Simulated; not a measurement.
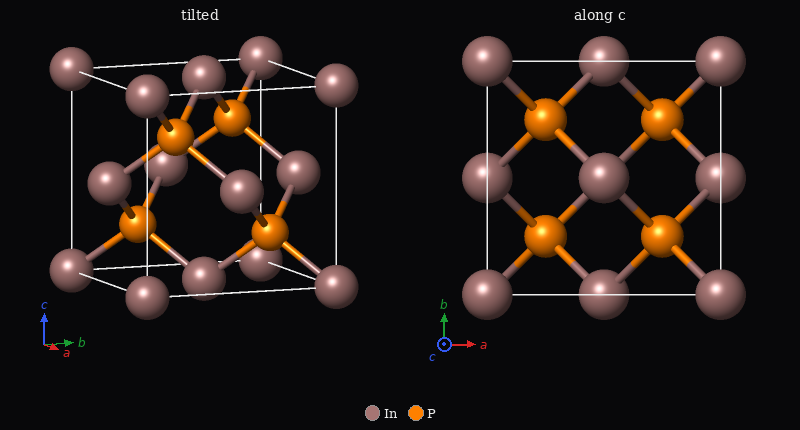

Ball-and-stick drawing of the structure, looking slightly off an axis and along the c axis. The parallelepiped is the conventional unit cell. Cell: a = 5.423 Å, b = 5.423 Å, c = 5.423 Å, α = 90.00°, β = 90.00°, γ = 90.00°.

Caption:

The formula is InP. The atoms follow space group F-43m (No. 216); the Bravais lattice is face-centred cubic. Prototype: zinc blende (sphalerite type). The cell comprises 4 formula units: 4 In, 4 P. Each In atom has four P in a tetrahedral arrangement at about 2.3 Å around it. The coordination shell of P holds four In in a tetrahedral arrangement at about 2.3 Å. The bonds build a three-dimensional framework.

The cell started as a structure as deposited in the Crystallography Open Database. It was relaxed with DFT LDA, scalar-relativistic, plane waves, PAW under a constraint or pressure on the cell, so some stress remains.

At this level of theory the cell isn't at rest (compressed, at 25 GPa), so its distances can differ from those at equilibrium, the more so the softer the solid.

Time and hardware: the LDA cell relaxation behind this (2 atoms in its input) took 46 s (wall time) on one thread of Arm Neoverse N1, with a peak memory of 0.33 GiB. The host was shared with other jobs. The program was a development build.
